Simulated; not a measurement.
**SiF2 (triplet): wB97M-V, B2PLYP, RPA-PBE over vertical spin and charge gaps and displaced geometries, cc-pVDZ**

How well do these functionals follow the top wave-function level for SiF2 (triplet) over vertical spin and charge gaps and displaced geometries?

Program: an electronic-structure code, Gaussian basis. Level of theory: cc-pVDZ, all electrons in the functionals, frozen cores in the correlation of double hybrids and RPA. These are calculated values, not measurements.

Plan: wB97M-V, B2PLYP, RPA-PBE, at charge 0, triplet; charge 0, singlet; charge 0, quintet; charge 1, doublet; charge 1, quartet; displaced geometry v1; displaced geometry v2.

37 further runs of the same task are left out: 9 for a known fault of the program, 11 that didn't finish, 17 set aside as unsound or not needed. Runs told in other sessions of the task aren't counted.

## 1. What is computed

The geometry is a PBE0/def2-TZVP stationary point (not a proven minimum).

3 atoms, charge 0, spin multiplicity 3.

Atoms are counted from 1 here; the program's logs count them from 0.

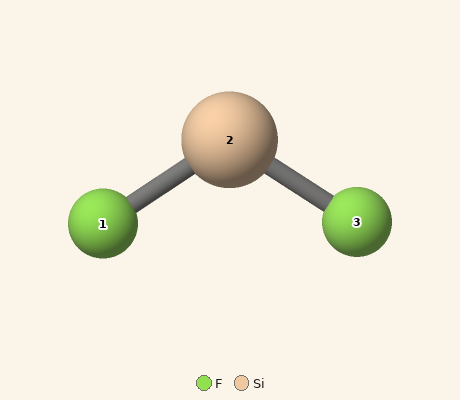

The geometry (fluorine green, silicon light orange); atoms are numbered from 1 in the order of the file.

No dispersion term is added; wB97M-V holds VV10 nonlocal correlation.

The geometry shown and the zero of energy belong to the point charge 0, triplet. The yardstick, UCCSDT(Q), and other wave-function levels (R restricted, U unrestricted, valence and pair active spaces) come from earlier runs.

## 2. wB97M-V, charge 0, triplet

Contents of in.yaml:

```yaml
crystal:
  periodic: [false, false, false]
  atoms:
    - {symbol: F, position_ang: [0.000000, -0.371280, 1.337507]}
    - {symbol: Si, position_ang: [0.000000, 0.502304, 0.000000]}
    - {symbol: F, position_ang: [0.000000, -0.371280, -1.337507]}
basis:
  gaussian: {orbitals: cc-pVDZ}
magnetization: {spin_polarized: true, initial_magnetization: 2}
hamiltonian: {xc: {name: wB97M-V}}
output: {forces: true, orbitals: {seedname: orbitals}}
```

Run with:

```sh
$ dft run in.yaml --threads 1 --pin off --events-out ev --progress --plain --max-ram 2393MiB
```

The program printed, shortened:

```text
Functional definition: wB97M-V
  name "wB97M-V"
  cite "Mardirossian & Head-Gordon, J. Chem. Phys. 144, 214110 (2016) doi:10.1063/1.4952647"
  cite "Becke, J. Chem. Phys. 107, 8554 (1997) doi:10.1063/1.475007"
  cite "Vydrov & Van Voorhis, J. Chem. Phys. 133, 244103 (2010) doi:10.1063/1.3521275"
  # Of w^i u^j: cxij and so on, Table III.
[...]
  gx(w, u) = 1 - cx + cx01*u + cx10*w
  gss(w, u) = css00 + css04*u^4 + css10*w + css20*w^2 + css43*w^4*u^3
  gos(w, u) = cos00 + cos10*w + (cos20 + cos21*u)*w^2 + (cos60 + cos61*u)*w^6
[...]
      + integral(e_c_pw_mod_opposite_spin*gos(b97_w_opposite, b97_u_opposite)) + vv10(b, c)
443 factors; integrals over basis functions are off by at most 5.3e-4 eV
107 factors; integrals over basis functions are off by at most 7.4e-6 eV
[...]
mean field -13308.30886417 eV, -489.0713300626 hartree, gradient 2.4e-5 eV, S^2 2.001037; 0 other end points of the search recorded, 0 dependent functions left out
[...]
reference -13308.30889185 eV, -489.0713310798 hartree; 17, 15 occupied and 29, 31 virtual orbitals, 443 factors
Total energy: -13308.30889185 eV, -489.0713310798 hartree
Atom 0 at     0.000000    -0.371280     1.337507 Å, force    -0.000000    -1.053950     1.729435 eV/Å
Atom 1 at     0.000000     0.502304     0.000000 Å, force     0.000000     2.107900     0.000000 eV/Å
Atom 2 at     0.000000    -0.371280    -1.337507 Å, force     0.000000    -1.053950    -1.729435 eV/Å
Dipole moment:     0.000000     0.318136    -0.000000 e Å
```

Run time: 7.5 s. Hardware: 1 thread of Arm Neoverse V1, shared host.

From the report: ⟨S²⟩ of the determinant 2.001 (pure triplet: 2.00).

## 3. wB97M-V, charge 0, singlet

Edit in.yaml of step 2 so:

```diff
@@ -8,4 +8,4 @@
   gaussian: {orbitals: cc-pVDZ}
-magnetization: {spin_polarized: true, initial_magnetization: 2}
+magnetization: {spin_polarized: true, initial_magnetization: 0}
 hamiltonian: {xc: {name: wB97M-V}}
-output: {forces: true, orbitals: {seedname: orbitals}}
+output: {orbitals: {seedname: orbitals}}
```

Same command.

The program printed, shortened:

```text
Functional definition: wB97M-V
  name "wB97M-V"
  cite "Mardirossian & Head-Gordon, J. Chem. Phys. 144, 214110 (2016) doi:10.1063/1.4952647"
  cite "Becke, J. Chem. Phys. 107, 8554 (1997) doi:10.1063/1.475007"
  cite "Vydrov & Van Voorhis, J. Chem. Phys. 133, 244103 (2010) doi:10.1063/1.3521275"
  # Of w^i u^j: cxij and so on, Table III.
[...]
  gx(w, u) = 1 - cx + cx01*u + cx10*w
  gss(w, u) = css00 + css04*u^4 + css10*w + css20*w^2 + css43*w^4*u^3
  gos(w, u) = cos00 + cos10*w + (cos20 + cos21*u)*w^2 + (cos60 + cos61*u)*w^6
[...]
      + integral(e_c_pw_mod_opposite_spin*gos(b97_w_opposite, b97_u_opposite)) + vv10(b, c)
443 factors; integrals over basis functions are off by at most 5.3e-4 eV
107 factors; integrals over basis functions are off by at most 7.4e-6 eV
[...]
mean field -13311.70758114 eV, -489.1962306073 hartree, gradient 1.3e-5 eV, S^2 0.000000; 0 other end points of the search recorded, 0 dependent functions left out
reference -13311.70760881 eV, -489.1962316243 hartree; 16, 16 occupied and 30, 30 virtual orbitals, 443 factors
Total energy: -13311.70760881 eV, -489.1962316243 hartree
```

It took 6 s on 1 thread of Arm Neoverse V1, shared host.

From the report: ⟨S²⟩ of the determinant 0.000 (pure singlet: 0.00).

From charge 0, triplet: -327.9 kJ/mol.

## 4. wB97M-V, charge 0, quintet

Edit in.yaml of step 3 so:

```diff
@@ -8,3 +8,3 @@
   gaussian: {orbitals: cc-pVDZ}
-magnetization: {spin_polarized: true, initial_magnetization: 0}
+magnetization: {spin_polarized: true, initial_magnetization: 4}
 hamiltonian: {xc: {name: wB97M-V}}
```

The command is unchanged.

The program printed, shortened:

```text
Functional definition: wB97M-V
  name "wB97M-V"
  cite "Mardirossian & Head-Gordon, J. Chem. Phys. 144, 214110 (2016) doi:10.1063/1.4952647"
  cite "Becke, J. Chem. Phys. 107, 8554 (1997) doi:10.1063/1.475007"
  cite "Vydrov & Van Voorhis, J. Chem. Phys. 133, 244103 (2010) doi:10.1063/1.3521275"
  # Of w^i u^j: cxij and so on, Table III.
[...]
  gx(w, u) = 1 - cx + cx01*u + cx10*w
  gss(w, u) = css00 + css04*u^4 + css10*w + css20*w^2 + css43*w^4*u^3
  gos(w, u) = cos00 + cos10*w + (cos20 + cos21*u)*w^2 + (cos60 + cos61*u)*w^6
[...]
      + integral(e_c_pw_mod_opposite_spin*gos(b97_w_opposite, b97_u_opposite)) + vv10(b, c)
443 factors; integrals over basis functions are off by at most 5.3e-4 eV
107 factors; integrals over basis functions are off by at most 7.4e-6 eV
[...]
mean field -13297.23637285 eV, -488.6644235117 hartree, gradient 4.9e-6 eV, S^2 6.004434; 3 other end points of the search recorded, 0 dependent functions left out
reference -13297.23640040 eV, -488.6644245241 hartree; 18, 14 occupied and 28, 32 virtual orbitals, 443 factors
Total energy: -13297.23640040 eV, -488.6644245241 hartree
```

Wall time 13 s (1 thread of Arm Neoverse V1, shared host).

From the report: ⟨S²⟩ of the determinant 6.004 (pure quintet: 6.00).

From charge 0, triplet: +1068.3 kJ/mol.

## 5. wB97M-V, charge 1, doublet

Edit in.yaml of step 4 so:

```diff
@@ -8,3 +8,4 @@
   gaussian: {orbitals: cc-pVDZ}
-magnetization: {spin_polarized: true, initial_magnetization: 4}
+total_charge: 1
+magnetization: {spin_polarized: true, initial_magnetization: 1}
 hamiltonian: {xc: {name: wB97M-V}}
```

Launched as before.

The program printed, shortened:

```text
Functional definition: wB97M-V
  name "wB97M-V"
  cite "Mardirossian & Head-Gordon, J. Chem. Phys. 144, 214110 (2016) doi:10.1063/1.4952647"
  cite "Becke, J. Chem. Phys. 107, 8554 (1997) doi:10.1063/1.475007"
  cite "Vydrov & Van Voorhis, J. Chem. Phys. 133, 244103 (2010) doi:10.1063/1.3521275"
  # Of w^i u^j: cxij and so on, Table III.
[...]
  gx(w, u) = 1 - cx + cx01*u + cx10*w
  gss(w, u) = css00 + css04*u^4 + css10*w + css20*w^2 + css43*w^4*u^3
  gos(w, u) = cos00 + cos10*w + (cos20 + cos21*u)*w^2 + (cos60 + cos61*u)*w^6
[...]
      + integral(e_c_pw_mod_opposite_spin*gos(b97_w_opposite, b97_u_opposite)) + vv10(b, c)
443 factors; integrals over basis functions are off by at most 5.3e-4 eV
107 factors; integrals over basis functions are off by at most 7.4e-6 eV
[...]
mean field -13301.03540180 eV, -488.8040352506 hartree, gradient 1.2e-5 eV, S^2 0.752071; 0 other end points of the search recorded, 0 dependent functions left out
reference -13301.03542962 eV, -488.8040362730 hartree; 16, 15 occupied and 30, 31 virtual orbitals, 443 factors
Total energy: -13301.03542962 eV, -488.8040362730 hartree
```

It took 7 s on 1 thread of Arm Neoverse V1, shared host.

From the report: ⟨S²⟩ of the determinant 0.752 (pure doublet: 0.75).

From charge 0, triplet: +701.8 kJ/mol.

## 6. wB97M-V, charge 1, quartet

Edit in.yaml of step 5 so:

```diff
@@ -9,4 +9,4 @@
 total_charge: 1
-magnetization: {spin_polarized: true, initial_magnetization: 1}
+magnetization: {spin_polarized: true, initial_magnetization: 3}
 hamiltonian: {xc: {name: wB97M-V}}
-output: {orbitals: {seedname: orbitals}}
+output: {forces: true, orbitals: {seedname: orbitals}}
```

The command is unchanged.

The program printed, shortened:

```text
Functional definition: wB97M-V
  name "wB97M-V"
  cite "Mardirossian & Head-Gordon, J. Chem. Phys. 144, 214110 (2016) doi:10.1063/1.4952647"
  cite "Becke, J. Chem. Phys. 107, 8554 (1997) doi:10.1063/1.475007"
  cite "Vydrov & Van Voorhis, J. Chem. Phys. 133, 244103 (2010) doi:10.1063/1.3521275"
  # Of w^i u^j: cxij and so on, Table III.
[...]
  gx(w, u) = 1 - cx + cx01*u + cx10*w
  gss(w, u) = css00 + css04*u^4 + css10*w + css20*w^2 + css43*w^4*u^3
  gos(w, u) = cos00 + cos10*w + (cos20 + cos21*u)*w^2 + (cos60 + cos61*u)*w^6
[...]
      + integral(e_c_pw_mod_opposite_spin*gos(b97_w_opposite, b97_u_opposite)) + vv10(b, c)
443 factors; integrals over basis functions are off by at most 5.3e-4 eV
107 factors; integrals over basis functions are off by at most 7.4e-6 eV
[...]
mean field -13292.85037913 eV, -488.5032412155 hartree, gradient 6.8e-6 eV, S^2 3.760705; 3 other end points of the search recorded, 0 dependent functions left out
[...]
reference -13292.85040621 eV, -488.5032422108 hartree; 17, 14 occupied and 29, 32 virtual orbitals, 443 factors
Total energy: -13292.85040621 eV, -488.5032422108 hartree
Atom 0 at     0.000000    -0.371280     1.337507 Å, force     0.000000    -3.410614     3.404914 eV/Å
Atom 1 at     0.000000     0.502304     0.000000 Å, force    -0.000000     6.821228    -0.000000 eV/Å
Atom 2 at     0.000000    -0.371280    -1.337507 Å, force     0.000000    -3.410614    -3.404914 eV/Å
Dipole moment:     0.000000     0.304318     0.000000 e Å
```

Wall time 14 s (1 thread of Arm Neoverse V1, shared host).

From the report: ⟨S²⟩ of the determinant 3.761 (pure quartet: 3.75).

From charge 0, triplet: +1491.5 kJ/mol.

## 7. wB97M-V, displaced geometry v1

Contents of in.yaml:

```yaml
crystal:
  periodic: [false, false, false]
  atoms:
    - {symbol: F, position_ang: [-0.013196, -0.376830, 1.357705]}
    - {symbol: Si, position_ang: [-0.014029, 0.480612, 0.009045]}
    - {symbol: F, position_ang: [0.033935, -0.333662, -1.371076]}
basis:
  gaussian: {orbitals: cc-pVDZ}
magnetization: {spin_polarized: true, initial_magnetization: 2}
hamiltonian: {xc: {name: wB97M-V}}
output: {forces: true, orbitals: {seedname: orbitals}}
```

Launched as before.

The program printed, shortened:

```text
Functional definition: wB97M-V
  name "wB97M-V"
  cite "Mardirossian & Head-Gordon, J. Chem. Phys. 144, 214110 (2016) doi:10.1063/1.4952647"
  cite "Becke, J. Chem. Phys. 107, 8554 (1997) doi:10.1063/1.475007"
  cite "Vydrov & Van Voorhis, J. Chem. Phys. 133, 244103 (2010) doi:10.1063/1.3521275"
  # Of w^i u^j: cxij and so on, Table III.
[...]
  gx(w, u) = 1 - cx + cx01*u + cx10*w
  gss(w, u) = css00 + css04*u^4 + css10*w + css20*w^2 + css43*w^4*u^3
  gos(w, u) = cos00 + cos10*w + (cos20 + cos21*u)*w^2 + (cos60 + cos61*u)*w^6
[...]
      + integral(e_c_pw_mod_opposite_spin*gos(b97_w_opposite, b97_u_opposite)) + vv10(b, c)
443 factors; integrals over basis functions are off by at most 5.8e-4 eV
107 factors; integrals over basis functions are off by at most 7.3e-6 eV
[...]
mean field -13308.32043566 eV, -489.0717553068 hartree, gradient 1.3e-5 eV, S^2 2.001071; 0 other end points of the search recorded, 0 dependent functions left out
[...]
reference -13308.32046349 eV, -489.0717563295 hartree; 17, 15 occupied and 29, 31 virtual orbitals, 443 factors
Total energy: -13308.32046349 eV, -489.0717563295 hartree
Atom 0 at    -0.013196    -0.376830     1.357705 Å, force     0.003375    -1.122806     1.637218 eV/Å
Atom 1 at    -0.014029     0.480612     0.009045 Å, force    -0.057881     2.088971    -0.135316 eV/Å
Atom 2 at     0.033935    -0.333662    -1.371076 Å, force     0.054506    -0.966165    -1.501902 eV/Å
Dipole moment:    -0.008523     0.290279     0.008257 e Å
```

Run time: 8 s. Hardware: 1 thread of Arm Neoverse V1, shared host.

From the report: ⟨S²⟩ of the determinant 2.001 (pure triplet: 2.00).

From charge 0, triplet: -1.1 kJ/mol.

## 8. wB97M-V, displaced geometry v2

Contents of in.yaml:

```yaml
crystal:
  periodic: [false, false, false]
  atoms:
    - {symbol: F, position_ang: [0.095445, -0.367925, 1.331598]}
    - {symbol: Si, position_ang: [-0.069429, 0.514033, 0.005685]}
    - {symbol: F, position_ang: [0.007192, -0.391975, -1.340002]}
basis:
  gaussian: {orbitals: cc-pVDZ}
magnetization: {spin_polarized: true, initial_magnetization: 2}
hamiltonian: {xc: {name: wB97M-V}}
output: {orbitals: {seedname: orbitals}}
```

Launched as before.

The program printed, shortened:

```text
Functional definition: wB97M-V
  name "wB97M-V"
  cite "Mardirossian & Head-Gordon, J. Chem. Phys. 144, 214110 (2016) doi:10.1063/1.4952647"
  cite "Becke, J. Chem. Phys. 107, 8554 (1997) doi:10.1063/1.475007"
  cite "Vydrov & Van Voorhis, J. Chem. Phys. 133, 244103 (2010) doi:10.1063/1.3521275"
  # Of w^i u^j: cxij and so on, Table III.
[...]
  gx(w, u) = 1 - cx + cx01*u + cx10*w
  gss(w, u) = css00 + css04*u^4 + css10*w + css20*w^2 + css43*w^4*u^3
  gos(w, u) = cos00 + cos10*w + (cos20 + cos21*u)*w^2 + (cos60 + cos61*u)*w^6
[...]
      + integral(e_c_pw_mod_opposite_spin*gos(b97_w_opposite, b97_u_opposite)) + vv10(b, c)
443 factors; integrals over basis functions are off by at most 6.0e-4 eV
107 factors; integrals over basis functions are off by at most 7.6e-6 eV
[...]
mean field -13308.35082396 eV, -489.0728720563 hartree, gradient 1.8e-5 eV, S^2 2.001093; 0 other end points of the search recorded, 0 dependent functions left out
reference -13308.35085151 eV, -489.0728730689 hartree; 17, 15 occupied and 29, 31 virtual orbitals, 443 factors
Total energy: -13308.35085151 eV, -489.0728730689 hartree
```

It took 6.5 s on 1 thread of Arm Neoverse V1, shared host.

From the report: ⟨S²⟩ of the determinant 2.001 (pure triplet: 2.00).

From charge 0, triplet: -4.0 kJ/mol.

## 9. B2PLYP, charge 0, triplet

Contents of in.yaml:

```yaml
crystal:
  periodic: [false, false, false]
  atoms:
    - {symbol: F, position_ang: [0.000000, -0.371280, 1.337507]}
    - {symbol: Si, position_ang: [0.000000, 0.502304, 0.000000]}
    - {symbol: F, position_ang: [0.000000, -0.371280, -1.337507]}
basis:
  gaussian: {orbitals: cc-pVDZ}
magnetization: {spin_polarized: true, initial_magnetization: 2}
hamiltonian: {xc: {name: B2PLYP}}
correlation: {electrons: outside_noble_gas}
```

Same command.

The program printed, shortened:

```text
Functional definition: B2PLYP
  name "B2PLYP"
  cite "Grimme, J. Chem. Phys. 124, 034108 (2006) doi:10.1063/1.2148954"
  cite "Becke, Phys. Rev. A 38, 3098 (1988) doi:10.1103/PhysRevA.38.3098"
  cite "Lee, Yang & Parr, Phys. Rev. B 37, 785 (1988) doi:10.1103/PhysRevB.37.785"
[...]
443 factors; integrals over basis functions are off by at most 5.3e-4 eV
[...]
mean field -13299.22860690 eV, -488.7376367627 hartree, gradient 9.8e-7 eV, S^2 2.002421; 0 other end points of the search recorded, 0 dependent functions left out
7 core orbitals not correlated: weight in the atoms' cores, before any rotation towards them, 1.000 or more for the frozen orbitals, at most 0.000 for the correlated occupied ones
reference -13299.22870988 eV, -488.7376405471 hartree; 10, 8 occupied and 29, 31 virtual orbitals, 443 factors
second order -14.05856360 eV of doubles, -0.00000000 eV of singles
Total energy: -13303.02452205 eV, -488.8771340716 hartree
```

Wall time 2 s (1 thread of Arm Neoverse V1, shared host).

From the report: ⟨S²⟩ of the determinant 2.002 (pure triplet: 2.00).

## 10. B2PLYP, charge 0, singlet

Edit in.yaml of step 9 so:

```diff
@@ -8,3 +8,3 @@
   gaussian: {orbitals: cc-pVDZ}
-magnetization: {spin_polarized: true, initial_magnetization: 2}
+magnetization: {spin_polarized: true, initial_magnetization: 0}
 hamiltonian: {xc: {name: B2PLYP}}
```

Launched as before.

The program printed, shortened:

```text
Functional definition: B2PLYP
  name "B2PLYP"
  cite "Grimme, J. Chem. Phys. 124, 034108 (2006) doi:10.1063/1.2148954"
  cite "Becke, Phys. Rev. A 38, 3098 (1988) doi:10.1103/PhysRevA.38.3098"
  cite "Lee, Yang & Parr, Phys. Rev. B 37, 785 (1988) doi:10.1103/PhysRevB.37.785"
[...]
443 factors; integrals over basis functions are off by at most 5.3e-4 eV
[...]
mean field -13302.01949839 eV, -488.8402001333 hartree, gradient 3.1e-6 eV, S^2 0.000000; 2 other end points of the search recorded, 0 dependent functions left out
7 core orbitals not correlated: weight in the atoms' cores, before any rotation towards them, 1.000 or more for the frozen orbitals, at most 0.000 for the correlated occupied ones
reference -13302.01959714 eV, -488.8402037623 hartree; 9, 9 occupied and 30, 30 virtual orbitals, 443 factors
second order -14.96312667 eV of doubles, -0.00000000 eV of singles
Total energy: -13306.05964134 eV, -488.9886726482 hartree
```

Run time: 2.6 s. Hardware: 1 thread of Arm Neoverse V1, shared host.

From the report: ⟨S²⟩ of the determinant 0.000 (pure singlet: 0.00).

From charge 0, triplet: -292.8 kJ/mol.

## 11. B2PLYP, charge 0, quintet

Edit in.yaml of step 10 so:

```diff
@@ -8,3 +8,3 @@
   gaussian: {orbitals: cc-pVDZ}
-magnetization: {spin_polarized: true, initial_magnetization: 0}
+magnetization: {spin_polarized: true, initial_magnetization: 4}
 hamiltonian: {xc: {name: B2PLYP}}
```

Launched as before.

The program printed, shortened:

```text
Functional definition: B2PLYP
  name "B2PLYP"
  cite "Grimme, J. Chem. Phys. 124, 034108 (2006) doi:10.1063/1.2148954"
  cite "Becke, Phys. Rev. A 38, 3098 (1988) doi:10.1103/PhysRevA.38.3098"
  cite "Lee, Yang & Parr, Phys. Rev. B 37, 785 (1988) doi:10.1103/PhysRevB.37.785"
[...]
443 factors; integrals over basis functions are off by at most 5.3e-4 eV
[...]
mean field -13288.27063688 eV, -488.3349387921 hartree, gradient 4.3e-6 eV, S^2 6.008212; 8 other end points of the search recorded, 0 dependent functions left out
7 core orbitals not correlated: weight in the atoms' cores, before any rotation towards them, 1.000 or more for the frozen orbitals, at most 0.000 for the correlated occupied ones
reference -13288.27074431 eV, -488.3349427401 hartree; 11, 7 occupied and 28, 32 virtual orbitals, 443 factors
second order -13.30288608 eV of doubles, -0.00000000 eV of singles
Total energy: -13291.86252355 eV, -488.4669381926 hartree
```

It took 9.5 s on 1 thread of Arm Neoverse V1, shared host.

From the report: ⟨S²⟩ of the determinant 6.008 (pure quintet: 6.00).

From charge 0, triplet: +1077.0 kJ/mol.

## 12. B2PLYP, charge 1, doublet

Edit in.yaml of step 11 so:

```diff
@@ -8,3 +8,4 @@
   gaussian: {orbitals: cc-pVDZ}
-magnetization: {spin_polarized: true, initial_magnetization: 4}
+total_charge: 1
+magnetization: {spin_polarized: true, initial_magnetization: 1}
 hamiltonian: {xc: {name: B2PLYP}}
```

Launched as before.

The program printed, shortened:

```text
Functional definition: B2PLYP
  name "B2PLYP"
  cite "Grimme, J. Chem. Phys. 124, 034108 (2006) doi:10.1063/1.2148954"
  cite "Becke, Phys. Rev. A 38, 3098 (1988) doi:10.1103/PhysRevA.38.3098"
  cite "Lee, Yang & Parr, Phys. Rev. B 37, 785 (1988) doi:10.1103/PhysRevB.37.785"
[...]
443 factors; integrals over basis functions are off by at most 5.3e-4 eV
[...]
mean field -13291.62940287 eV, -488.4583711653 hartree, gradient 9.6e-7 eV, S^2 0.754184; 2 other end points of the search recorded, 0 dependent functions left out
7 core orbitals not correlated: weight in the atoms' cores, before any rotation towards them, 1.000 or more for the frozen orbitals, at most 0.000 for the correlated occupied ones
reference -13291.62950096 eV, -488.4583747702 hartree; 9, 8 occupied and 30, 31 virtual orbitals, 443 factors
second order -14.70003539 eV of doubles, -0.00000000 eV of singles
Total energy: -13295.59851051 eV, -488.6042331810 hartree
```

It took 2.8 s on 1 thread of Arm Neoverse V1, shared host.

From the report: ⟨S²⟩ of the determinant 0.754 (pure doublet: 0.75).

From charge 0, triplet: +716.5 kJ/mol.

## 13. B2PLYP, charge 1, quartet

Edit in.yaml of step 12 so:

```diff
@@ -9,3 +9,3 @@
 total_charge: 1
-magnetization: {spin_polarized: true, initial_magnetization: 1}
+magnetization: {spin_polarized: true, initial_magnetization: 3}
 hamiltonian: {xc: {name: B2PLYP}}
```

The command is unchanged.

The program printed, shortened:

```text
Functional definition: B2PLYP
  name "B2PLYP"
  cite "Grimme, J. Chem. Phys. 124, 034108 (2006) doi:10.1063/1.2148954"
  cite "Becke, Phys. Rev. A 38, 3098 (1988) doi:10.1103/PhysRevA.38.3098"
  cite "Lee, Yang & Parr, Phys. Rev. B 37, 785 (1988) doi:10.1103/PhysRevB.37.785"
[...]
443 factors; integrals over basis functions are off by at most 5.3e-4 eV
[...]
mean field -13283.90939230 eV, -488.1746660100 hartree, gradient 2.0e-7 eV, S^2 3.766604; 8 other end points of the search recorded, 0 dependent functions left out
7 core orbitals not correlated: weight in the atoms' cores, before any rotation towards them, 1.000 or more for the frozen orbitals, at most 0.000 for the correlated occupied ones
reference -13283.90949584 eV, -488.1746698150 hartree; 10, 7 occupied and 29, 32 virtual orbitals, 443 factors
second order -13.49992923 eV of doubles, -0.00000000 eV of singles
Total energy: -13287.55447674 eV, -488.3086203921 hartree
```

It took 12 s on 1 thread of Arm Neoverse V1, shared host.

From the report: ⟨S²⟩ of the determinant 3.767 (pure quartet: 3.75).

From charge 0, triplet: +1492.6 kJ/mol.

(Continued in part 2 of 2.)
